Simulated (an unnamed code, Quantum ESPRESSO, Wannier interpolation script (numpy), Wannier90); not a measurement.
# Do two codes agree on the Hall response of AgAu?, part 2 of 2

Aim: run one cell of AgAu through two programs and see how far the Hall conductivities agree.

unnamed code, and Quantum ESPRESSO with Wannier90; PBEsol, plane waves, spinors with spin–orbit coupling; Wannier interpolation.

So far. Step 4 (Interpolation on dense meshes): On the meshes from coarse to fine the spin Hall component z:xy at 100 K reads 236, 235 and 236 (hbar/e) S/cm. The last step changes it by under 1 %, so at the Fermi energy the sum has settled for this model. Step 5 (The state with spin–orbit coupling, Quantum ESPRESSO): The run, held to time reversal, converged; its Fermi energy lies at 18.32 eV on this program's zero.

### 9. Interpolation on dense meshes

Level of this step: Wannier interpolation of PBEsol plane-wave DFT on spinors with spin-orbit coupling, PseudoDojo norm-conserving fully relativistic potentials; rigid bands, intrinsic parts (Wannier interpolation script (numpy)).

The same sums are made on Wannier90's model.

A script takes Wannier90's subspace and gauge as they are, with no iterations of its own, and reads the exact spin matrices. Pairs of states closer than 0.02 eV are damped in the spin and orbital sums (the key broadening serves the optics alone). Meshes are rounded to multiples of the Wannier mesh, and the results are averaged over the point group, which imposes its zeros and equalities. 

Input file berry.in:

```
seed = w
model = wannier90
reduce_mesh = true
fermi_energy = 18.31722
temperature = 100
threads = 2
electrons = 22
meshes = 18 18 18  36 36 36  48 48 48
outer_window = 9.29 57.05
frozen_window = 9.29 21.32
broadening = 0.1
```

Launch:

```console
> python berry.py berry.in
```

Output:

```text
Wannier interpolation of Berry-phase quantities

 bands 74, functions 36, k-points 216 (6 6 6), neighbours 8
 states in the outer window: 68 to 72; frozen: 22 to 24
 subspace: Omega_I = 26.9030 A^2 [...]; least singular value of the projections 1.89e-01; [...]; share on the trial orbitals 0.9952
 total spread 46.7794 A^2
   n      centre (A)                     spread (A^2)
   1    0.0000    0.0000    0.0000     1.8934
   2    0.0000    0.0000    0.0000     1.8934
   3    0.0000    0.0000    0.0000     2.0565
   4    0.0000    0.0000    0.0000     2.0565
   5    0.0000    0.0000    0.0000     1.9862
   6    0.0000    0.0000    0.0000     1.9862
[...]
sums are averaged over 24 operations of the point group (12 with time reversal)
 Fermi level of the model for 22 electrons at 100 K: 18.3815 eV (+64 meV from the typed one)
 model ready after 24 s

 anomalous Hall conductivity at the Fermi level (S/cm)
   mesh            T = 0: yz          zx          xy    |  T: yz          zx          xy       seconds   points summed
   18   18   18          0.0         0.0         0.0  |         0.0         0.0         0.0      15.5      5832
   36   36   36          0.0         0.0         0.0  |         0.0         0.0         0.0      17.6      6912
   48   48   48          0.0         0.0         0.0  |         0.0         0.0         0.0      35.9     14040
 mesh 18 18 18: spin Hall z:xy x:yz y:zx     231.1     239.9     240.7; orbital    -669.5    -703.3    -716.9; Nernst   0.000   0.000   0.000
 mesh 36 36 36: spin Hall z:xy x:yz y:zx     230.2     244.3     245.4; orbital    -665.0    -703.3    -720.3; Nernst   0.000   0.000   0.000
 mesh 48 48 48: spin Hall z:xy x:yz y:zx     231.1     241.7     242.5; orbital    -674.5    -705.0    -727.3; Nernst   0.000   0.000   0.000
 largest part removed by the averaging on the shifted mesh 18 18 18 (noise of model and mesh): ahc 0, shc 5, ohc 9

 at the Fermi level, T = 100 K: states below 22.006, density of states 0.683 /eV a cell
[...]
plasma energies xx yy zz (eV):    9.451    9.451    8.469
[...]
spin Hall conductivity ((hbar/e) S/cm); rows current, columns field
   x         4.7        0.0        0.0
             0.0       -4.7      241.7
             0.0     -242.5        0.0
   y         0.0       -4.7     -241.7
            -4.7        0.0        0.0
           242.5        0.0        0.0
   z         0.0      231.1        0.0
          -231.1        0.0        0.0
             0.0        0.0        0.0
 orbital (atom-centred) Hall conductivity ((hbar/e) S/cm); rows current, columns field
   x         3.2        0.0        0.0
             0.0       -3.2     -705.0
             0.0      727.3        0.0
   y         0.0       -3.2      705.0
            -3.2        0.0        0.0
          -727.3        0.0        0.0
   z         0.0     -674.5        0.0
           674.5        0.0        0.0
             0.0        0.0        0.0
[...]
done after 93 s
```

It took 94 s on 2 threads of Arm Neoverse N1, shared host; peak memory 0.74 GiB.

Counting electrons on the dense mesh moves the Fermi energy by +64 meV from the typed one; the mesh and smearing of the self-consistent run and the miss of the model all enter. All sums of the script use the moved value.

The model follows the run's bands within 1.5 eV of the Fermi energy to 23 meV r.m.s. and 56 meV at worst, inside the 50 and 400 meV that were set as limits.

On the meshes from coarse to fine the spin Hall component z:xy at 100 K reads 231, 230 and 231 (hbar/e) S/cm. The last step changes it by under 1 %, so at the Fermi energy the sum has settled for this model.

### 10. Side by side

Potentials: PAW in the unnamed code, norm-conserving in Quantum ESPRESSO. Cutoffs 420 and 1142.9 eV, self-consistent meshes 8×8×8 and 10×10×10, smearing 0.05 and 0.05 eV.

```tsv
quantity	unnamed code	Quantum ESPRESSO
spin Hall conductivity ((hbar/e) S/cm)	236	231
miss along the path near the Fermi energy, r.m.s. (eV)	0.008003	0.0226
```

The runs together, line z:xy. The spin Hall conductivity, z:xy by shift of the Fermi energy, zero at the neutral filling; values in (hbar/e) S/cm:

```tsv
shift of the Fermi energy (eV)	unnamed code	Quantum ESPRESSO
-1.50	991	1018
-1.25	708	716
-1.00	530	533
-0.75	409	408
-0.50	328	325
-0.25	270	267
0.00	236	231
0.25	221	216
0.50	248	242
0.75	348	342
1.00	464	430
1.25	602	620
1.50	560	537
```

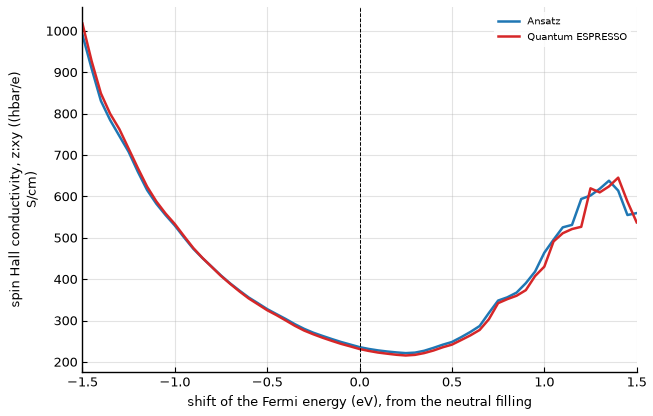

Spin Hall conductivity, z:xy, plotted against shift of the Fermi energy.

### 11. A check by hand

The volume an atom is 17.41 Å³, and its cube root, d = 2.59 Å, serves as a length scale. One conductance quantum over that length gives (e²/h)/d = 3.874×10⁻⁵ S / 2.59×10⁻⁸ cm = 1496 S/cm. The computed 231 (ħ/e) × S/cm is 0.15 of that. For a sample with a resistivity of 50 μΩ cm (σ = 2×10⁴ S/cm, a value assumed for the example) the spin Hall angle, θ = (2e/ħ) σ_s/σ, would be 2 × 231/20000 = 2.3 %; authors who leave out the factor 2 quote half of that.

### 12. Outcome

| Item | Value |
| --- | --- |
| spin Hall conductivity, the unnamed code | 236 (hbar/e) S/cm |
| spin Hall conductivity, Quantum ESPRESSO | 231 (hbar/e) S/cm |

The spin Hall conductivities, 236 and 231, differ by 2.1 % of the larger. Along the transition series the intrinsic spin Hall conductivity tends to be negative up to about seven s and d electrons an atom and positive beyond, following the sign of L·S. This crystal has 11, and its sign follows the trend. Over the scan the two curves (z:xy) lie furthest apart at a shift of 1.20 eV (594 against 526), which is 6.6 % of the larger curve's peak; it is a single point of the scan and may be an artefact of the mesh. Both models are summed by one script on like meshes, so this tests the states and the Wannier functions, not the sum. The spin operators differ too: projected for the unnamed code, exact for Quantum ESPRESSO. The orbital Hall values in the logs, 92 and -674, rest on different operators (the key l_leaves_out is set in one alone) and can't be compared. Only the intrinsic part is computed; wherever there are carriers, scattering adds side-jump and skew parts of either sign. The cell comes from a database of computed structures and need not be a phase that has been made.

[Logs and program files are shortened in this print: banners, set-up blocks, solver, clock and traceback lines can be left out without a mark of their own.]

[Logs are printed without paths, hosts, clocks, repeated set-up lines and the standing remarks that a program may print on its own settings, such as how far it seeks lower states.]

[Hosts, paths, dates, database ids (printed as entryN), source tags and the programs' standing remarks are cut or masked in the printed files.]

[Where a cell is said to come from a database of computed structures, the database is the Materials Project.]

[Lattice constants of own cells that a recipe calls measured were typed without a cited source.]

[This study's Quantum ESPRESSO runs used version 7.5.]
